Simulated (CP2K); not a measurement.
# HF/3-21G run of SiS (SMILES [Si-]#[S+])

Aim: the energy change on altering one bond length of SiS at HF/3-21G, from 2 runs. 

Program for the calculation: CP2K 2026.2.

13 further runs of the same task are left out: 10 that didn't finish, 3 set aside as unsound or not needed.

**What was measured.**

From NIST CCCBDB, for the gas: dipole moment 1.73 D.

The results are compared with them further down.

## (1) The structure to begin with

SiS: 2 atoms, total charge 0, spin state singlet. SMILES: `[Si-]#[S+]`. The bond length is the measured one.

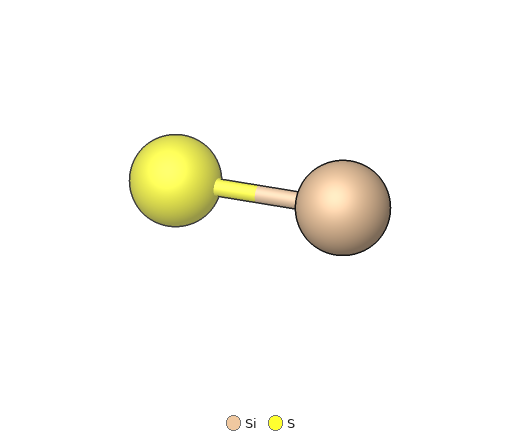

Viewed from a chosen angle; silicon light orange, sulfur yellow.

## (2) The energy at HF/3-21G

calc.inp reads:

```
&global
 project_name calc
 run_type ENERGY
 print_level MEDIUM
&end global
&force_eval
 method Quickstep
 &dft
  basis_set_file_name ./3_21g.basis
  potential_file_name POTENTIAL
  ! Quickstep
  &qs
   method GAPW
   eps_default 1.0E-10
  &end qs
  &mgrid
   cutoff 280
   rel_cutoff 50
   ngrids 4
  &end mgrid
  &poisson
   periodic NONE
   poisson_solver MULTIPOLE
  &end poisson
  ! self-consistent field
  &scf
   scf_guess ATOMIC
   eps_scf 1.0E-07
   max_scf 150
   added_mos 5
   &diagonalization
    algorithm STANDARD
   &end diagonalization
   &mixing
    method DIRECT_P_MIXING
    alpha 0.4
   &end mixing
  &end scf
  ! functional
  &xc
   &xc_functional NONE
   &end xc_functional
   ! exact exchange
   &hf
    fraction 1
    &screening
     eps_schwarz 1.0E-10
    &end screening
    &memory
     max_memory 1050
    &end memory
   &end hf
  &end xc
  ! extra output
  &print
   &moments
    periodic F
    reference COM
    max_moment 1
   &end moments
   &mo ON
    energies T
    occupation_numbers T
    ndigits 6
    &each
     qs_scf 0
    &end each
    add_last NUMERIC
   &end mo
   &lowdin ON
   &end lowdin
   &hirshfeld OFF
   &end hirshfeld
  &end print
 &end dft
 ! structure
 &subsys
  &cell
   abc 7 7 8.9
   periodic NONE
  &end cell
  &coord
   Si     0.000000     0.000000     0.000000
   S      0.000000     0.000000     1.929321
  &end coord
  &topology
   &center_coordinates
   &end center_coordinates
  &end topology
  &kind Si
   basis_set 3-21G
   potential ALL
   lebedev_grid 194
   radial_grid 100
  &end kind
  &kind S
   basis_set 3-21G
   potential ALL
   lebedev_grid 194
   radial_grid 100
  &end kind
 &end subsys
&end force_eval
```

Command:

```sh
$ OMP_NUM_THREADS=1 cp2k.psmp -i calc.inp -o calc.out
```

Output:

```text
CP2K| version string:                                       CP2K version 2026.2
[...]
 GLOBAL| Method name                                                        CP2K
[...]
 GLOBAL| Run type                                                         ENERGY
[...]
 DFT| Spin restricted Kohn-Sham (RKS) calculation                            RKS
 DFT| Multiplicity                                                             1
[...]
 DFT| Charge                                                                   0
[...]
 QS| Method:                                                                GAPW
[...]
 QS| Density cutoff [a.u.]:                                                140.0
[...]
 QS| Relative density cutoff [a.u.]:                                        25.0
[...]
                             - Atoms:                                          2
[...]
                             - Spherical basis functions:                     26
[...]
 Number of electrons:                                                         30
[...]
     1 P_Mix/Diag. 0.40E+00    0.5     0.38667606      -683.0689038467 -6.83E+02
[...]
    15 DIIS/Diag.  0.36E-07    0.1     0.00000005      -682.9783128521  0.00E+00
  *** SCF run converged in    15 steps ***
[...]
  Overlap energy of the core charge distribution:               0.00000012594340
  Self energy of the core charge distribution:               -297.60389937356763
  Core Hamiltonian energy:                                   -386.85017554278738
  Hartree energy:                                              48.38014137715390
  Exchange-correlation energy:                                  0.00000000000000
  Hartree-Fock Exchange energy:                               -45.29801117984223
[...]
                     Mulliken Population Analysis
 #  Atom  Element  Kind  Atomic population                           Net charge
       1     Si       1         13.456718                              0.543282
       2     S        2         16.543282                             -0.543282
 # Total charge                             30.000000                  0.000000
[...]
  Dipole moment [Debye]
    X=  0.1083808E-08 Y=  0.1083827E-08 Z= -0.2918456E+01  Total=      2.9184564
 ENERGY| Total FORCE_EVAL ( QS ) energy [hartree]           -682.978312852090198
[...]
```

It took 2.4 s on 1 thread of Arm Neoverse V1, shared host; peak memory 0.3 GiB.

## (3) The distorted shape

gas.inp reads:

```
&GLOBAL
    PROJECT_NAME gas
    RUN_TYPE ENERGY
    PRINT_LEVEL MEDIUM
&END GLOBAL

&FORCE_EVAL
    METHOD QUICKSTEP
    &DFT
        BASIS_SET_FILE_NAME ./3_21g.basis
        POTENTIAL_FILE_NAME POTENTIAL
        &QS
            METHOD GAPW
            EPS_DEFAULT 1.0E-10
        &END QS
        &MGRID
            CUTOFF 280
            REL_CUTOFF 50
            NGRIDS 4
        &END MGRID
        &POISSON
            PERIODIC NONE
            POISSON_SOLVER MULTIPOLE
        &END POISSON
        &SCF
            SCF_GUESS ATOMIC
            EPS_SCF 1.0E-07
            MAX_SCF 80
            ADDED_MOS 10
            &DIAGONALIZATION
                ALGORITHM STANDARD
            &END DIAGONALIZATION
            &MIXING
                METHOD DIRECT_P_MIXING
                ALPHA 0.4
            &END MIXING
        &END SCF
        &XC
            &XC_FUNCTIONAL NONE
            &END XC_FUNCTIONAL
            &HF
                FRACTION 1
                &SCREENING
                    EPS_SCHWARZ 1.0E-10
                &END SCREENING
                &MEMORY
                    MAX_MEMORY 1050
                &END MEMORY
            &END HF
        &END XC
        &PRINT
            &MOMENTS
                PERIODIC F
                REFERENCE COM
                MAX_MOMENT 1
            &END MOMENTS
            &MO ON
                ENERGIES T
                OCCUPATION_NUMBERS T
                NDIGITS 6
                &EACH
                    QS_SCF 0
                &END EACH
                ADD_LAST NUMERIC
            &END MO
            &LOWDIN ON
            &END LOWDIN
            &HIRSHFELD OFF
            &END HIRSHFELD
        &END PRINT
    &END DFT
    &SUBSYS
        &CELL
            ABC 7 7 10.5
            PERIODIC NONE
        &END CELL
        &COORD
            Si     3.500000     3.500000     3.513600
            S      3.500000     3.500000     6.986400
        &END COORD
        &KIND Si
            BASIS_SET 3-21G
            POTENTIAL ALL
            LEBEDEV_GRID 194
            RADIAL_GRID 100
        &END KIND
        &KIND S
            BASIS_SET 3-21G
            POTENTIAL ALL
            LEBEDEV_GRID 194
            RADIAL_GRID 100
        &END KIND
    &END SUBSYS
&END FORCE_EVAL
```

Command:

```sh
$ OMP_NUM_THREADS=1 cp2k.psmp -i gas.inp > gas.out 2>&1
```

Output:

```text
CP2K| version string:                                       CP2K version 2026.2
[...]
 GLOBAL| Method name                                                        CP2K
[...]
 GLOBAL| Run type                                                         ENERGY
[...]
 DFT| Spin restricted Kohn-Sham (RKS) calculation                            RKS
 DFT| Multiplicity                                                             1
[...]
 DFT| Charge                                                                   0
[...]
 QS| Method:                                                                GAPW
[...]
 QS| Density cutoff [a.u.]:                                                140.0
[...]
 QS| Relative density cutoff [a.u.]:                                        25.0
[...]
                             - Atoms:                                          2
[...]
                             - Spherical basis functions:                     26
[...]
 Number of electrons:                                                         30
[...]
     1 P_Mix/Diag. 0.40E+00    0.5     0.29137862      -682.3625739702 -6.82E+02
[...]
    64 DIIS/Diag.  0.52E-07    0.1     0.00000010      -682.7914544567 -1.82E-12
  *** SCF run converged in    64 steps ***
[...]
  Overlap energy of the core charge distribution:               0.00000000000000
  Self energy of the core charge distribution:               -297.60389937356763
  Core Hamiltonian energy:                                   -387.07589396725029
  Hartree energy:                                              48.85455741550614
  Exchange-correlation energy:                                  0.00000000000000
  Hartree-Fock Exchange energy:                               -45.17186859277025
[...]
                     Mulliken Population Analysis
 #  Atom  Element  Kind  Atomic population                           Net charge
       1     Si       1         13.758917                              0.241083
       2     S        2         16.241083                             -0.241083
 # Total charge                             30.000000                 -0.000000
[...]
  Dipole moment [Debye]
    X=  0.1076698E-08 Y=  0.1076680E-08 Z= -0.4098590E+01  Total=      4.0985902
 ENERGY| Total FORCE_EVAL ( QS ) energy [hartree]           -682.791454456713609
[...]
```

Run time: 8.1 s. Hardware: 1 thread of Arm Neoverse V1, shared host; peak memory 0.33 GiB.

## (4) What came out

Level: HF/3-21G.

| quantity | value |
| --- | --- |
| first shape: total energy | -682.97831 Eh |
| first shape: dipole moment | 2.92 D |
| first shape: HOMO energy | -10.42 eV |
| first shape: LUMO energy | 0.57 eV |
| first shape: HOMO–LUMO gap | 10.99 eV |
| distorted shape: total energy | -682.79145 Eh |
| distorted shape: dipole moment | 4.10 D |
| distorted shape: HOMO energy | -7.70 eV |
| distorted shape: LUMO energy | -0.83 eV |
| distorted shape: HOMO–LUMO gap | 6.88 eV |
| energy change with the Si1–S2 bond stretched from 1.929 to 3.473 Å | 5.085 eV |

In words: One bond (distorted shape) is far stretched, which a spin-restricted single reference describes badly; a broken-symmetry solution may lie lower. With the Si1–S2 bond stretched from 1.929 to 3.473 Å the energy rises by 5.08 eV (117 kcal/mol). The first shape isn't relaxed at this level, so the change isn't measured from a minimum. A restricted reference can't describe the breaking bond well at this length. The measured dipole moment is 1.73 D (NIST CCCBDB); the computed value is 1.19 D (69 %) too high.
